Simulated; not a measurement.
# EuZn2Sb2 (P-3m1): equation of state with a fit, by script

Aim: an equation of state with a fit, for EuZn2Sb2 (P-3m1), run from a script.

All numbers are computed with the Python package of the program. Level of theory: DFT r2SCAN, plane waves, PAW.

## (1) The system

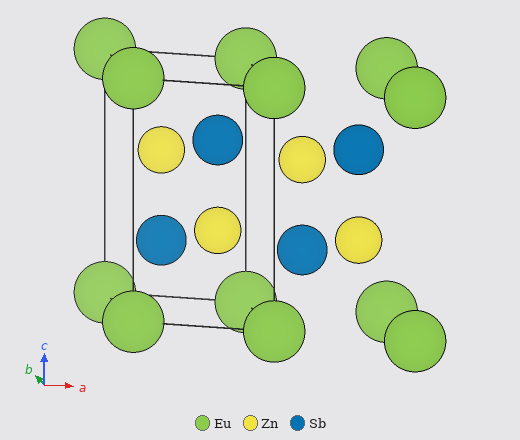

The starting structure, viewed slightly off an axis; europium green, zinc yellow, antimony blue. 2×1×1 cells are drawn. Atoms on cell faces are repeated.

No structure file is read: the coordinates are typed or built in the script.

## (2) The code

File euzn2sb2_eos.py:

```python
# -*- coding: utf-8 -*-
"""Equation of state of EuZn2Sb2."""

import warnings

import dft
import numpy as np
from pymatgen.analysis.eos import EOS

VECTORS = np.array([
    [4.510865, 0.0, 0.0],
    [-2.255433, 3.906524, 0.0],
    [0.0, 0.0, 7.522546],
])
SITES = [
    ("Eu", (0.0, 0.0, 0.0), 7),
    ("Zn", (2 / 3, 1 / 3, 0.361503), 0.0),
    ("Zn", (1 / 3, 2 / 3, 0.638497), 0.0),
    ("Sb", (2 / 3, 1 / 3, 0.732574), 0.0),
    ("Sb", (1 / 3, 2 / 3, 0.267426), 0.0),
]


def crystal_on(cell):
    crystal = dft.Crystal(lattice=dft.Lattice.of(cell))
    for symbol, position, moment in SITES:
        crystal = crystal.atom(symbol, position, moment=moment or None)
    return crystal


def main():
    warnings.simplefilter("ignore", dft.DeckWarning)

    # uniform scaling of the cell
    volumes, energies, pressures = [], [], []
    for scale in np.linspace(0.94, 1.06, 7):
        cell = VECTORS * scale ** (1 / 3)
        calc = crystal_on(cell).calculation()
        calc = calc.functional("r2scan")
        calc = calc.basis(530)
        calc = calc.occupations("fermi_dirac").spin(dft.SpinTreatment.COLLINEAR)
        calc = calc.scf(tolerance=1e-08).kpoints(7, 7, 4)
        calc = calc.stress()
        data = calc.run(threads=1, backend="cpu").report
        volumes.append(abs(np.linalg.det(cell)) / len(SITES))
        energies.append(data["free_energy_ev"] / len(SITES))
        pressures.append(np.trace(data["stress_gpa"]) / 3)
        print(f"V = {volumes[-1]:8.4f} A^3/atom  F = {energies[-1]:.5f} eV/atom  P = {pressures[-1]:8.3f} GPa")

    for form in ["vinet", "murnaghan", "pourier_tarantola"]:
        fit = EOS(eos_name=form).fit(volumes, energies)
        print(f"{form:18s} V0 {fit.v0:8.4f} A^3/atom  B0 {fit.b0_GPa:7.1f} GPa  B1 {fit.b1:5.2f}")


if __name__ == "__main__":
    main()
```

## (3) What the engine is handed

The engine receives this input (first run):

```yaml
crystal:
  lattice:
    - [4.418780692291222, 0.0, 0.0]
    - [-2.209390835938665, 3.8267766437639503, 0.0]
    - [0.0, 0.0, 7.368981563773812]
  atoms:
    - { symbol: Eu, position: [0.0, 0.0, 0.0], spin: 7.0 }
    - { symbol: Zn, position: [0.6666666666666666, 0.3333333333333333, 0.361503] }
    - { symbol: Zn, position: [0.3333333333333333, 0.6666666666666666, 0.638497] }
    - { symbol: Sb, position: [0.6666666666666666, 0.3333333333333333, 0.732574] }
    - { symbol: Sb, position: [0.3333333333333333, 0.6666666666666666, 0.267426] }
basis:
  ecutwfc: 530.0
kpoints:
  mp_grid:
    grid: [7, 7, 4]
hamiltonian:
  xc: r2scan
magnetization:
  spin_polarized: true
scf:
  convergence:
    dr2_threshold: 1.0e-08
  occupations:
    method: fermi_dirac
output:
  stress: true
```

## (4) Launch

Run with:

```console
python euzn2sb2_eos.py
```

The program printed:

```text
V =  24.9214 A^3/atom  F = -5686.55099 eV/atom  P =    3.385 GPa
V =  25.4517 A^3/atom  F = -5686.55995 eV/atom  P =    2.056 GPa
V =  25.9819 A^3/atom  F = -5686.56474 eV/atom  P =    0.861 GPa
V =  26.5122 A^3/atom  F = -5686.56578 eV/atom  P =   -0.213 GPa
V =  27.0424 A^3/atom  F = -5686.56345 eV/atom  P =   -1.179 GPa
V =  27.5727 A^3/atom  F = -5686.55809 eV/atom  P =   -2.045 GPa
V =  28.1029 A^3/atom  F = -5686.55001 eV/atom  P =   -2.823 GPa
vinet              V0  26.4021 A^3/atom  B0    51.8 GPa  B1  4.33
murnaghan          V0  26.4020 A^3/atom  B0    51.7 GPa  B1  4.35
pourier_tarantola  V0  26.4022 A^3/atom  B0    51.9 GPa  B1  4.32
```

It took 11 min on 1 thread of Arm Neoverse V2, shared host; peak memory 1.2 GiB.

## (5) Inputs of later runs

The engine's inputs for some of the other runs:

Run 2, against run 1:

```diff
@@ -3,3 +3,3 @@
-    - [4.418780692291222, 0.0, 0.0]
-    - [-2.209390835938665, 3.8267766437639503, 0.0]
-    - [0.0, 0.0, 7.368981563773812]
+    - [4.449899891469886, 0.0, 0.0]
+    - [-2.224950438977358, 3.8537266629847062, 0.0]
+    - [0.0, 0.0, 7.420877509962552]
```

Run 4, against run 1:

```diff
@@ -3,3 +3,3 @@
-    - [4.418780692291222, 0.0, 0.0]
-    - [-2.209390835938665, 3.8267766437639503, 0.0]
-    - [0.0, 0.0, 7.368981563773812]
+    - [4.510865, 0.0, 0.0]
+    - [-2.255433, 3.906524, 0.0]
+    - [0.0, 0.0, 7.522546]
```

Run 5, against run 1:

```diff
@@ -3,3 +3,3 @@
-    - [4.418780692291222, 0.0, 0.0]
-    - [-2.209390835938665, 3.8267766437639503, 0.0]
-    - [0.0, 0.0, 7.368981563773812]
+    - [4.540739148759879, 0.0, 0.0]
+    - [-2.2703700776912945, 3.932395773841611, 0.0]
+    - [0.0, 0.0, 7.5723656373105905]
```

## (6) Run by run

The 7 runs, in the order started:

```tsv
run	volume (Å³/atom)	energy from run 4 (meV/atom)	pressure (GPa)	moment (μB/cell)	SCF cycles	CPU time (s)
1	24.921	14.79	3.38	6.95	23	90
2	25.452	5.83	2.06	6.95	21	86
3	25.982	1.04	0.86	6.95	23	93
4	26.512	0.00	-0.21	6.95	21	88
5	27.042	2.33	-1.18	6.95	22	91
6	27.573	7.69	-2.05	6.95	23	95
7	28.103	15.77	-2.82	6.95	22	92
```

Energies are free energies F = E - TS of the smeared occupations. 

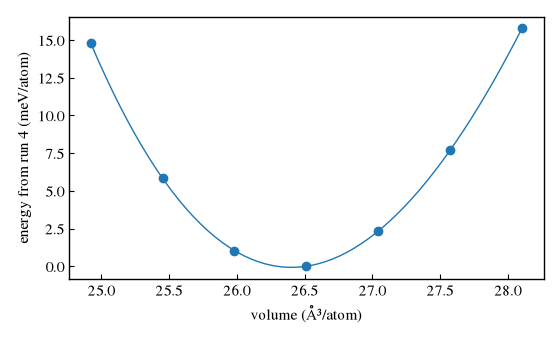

Energy against volume; the line is a third-order Birch-Murnaghan fit.

## (7) Results

```
                      quantity           value
                 runs compared               7
               range of energy  15.77 meV/atom
lowest point, volume (Å³/atom)          26.512
      equilibrium volume (fit)   26.40 Å³/atom
            bulk modulus (fit)          52 GPa
```

A third-order Birch-Murnaghan fit through the 7 points has its minimum at 26.40 Å³ an atom, 0.4 % below the typed cell, with a bulk modulus of 52 GPa and dB/dP = 4.3. From that minimum the energy rises by 14.9 meV an atom on the compressed side and 15.8 meV on the expanded side. Notes:
- Open f shells: without a Hubbard U, without spin-orbit coupling; the state reached hangs on the start and needn't be the lowest.
- Shape and fractional positions are held along the curve, so the bulk modulus is an upper value where they are free to relax.
- The program warned that this SCF threshold is loose for forces or stresses.
- r2SCAN tends to overestimate the moments of itinerant magnets.
- The structure comes from a database of computed cells and needn't be a stable or known phase.
- The script silences the program's warnings, which a real study should read.
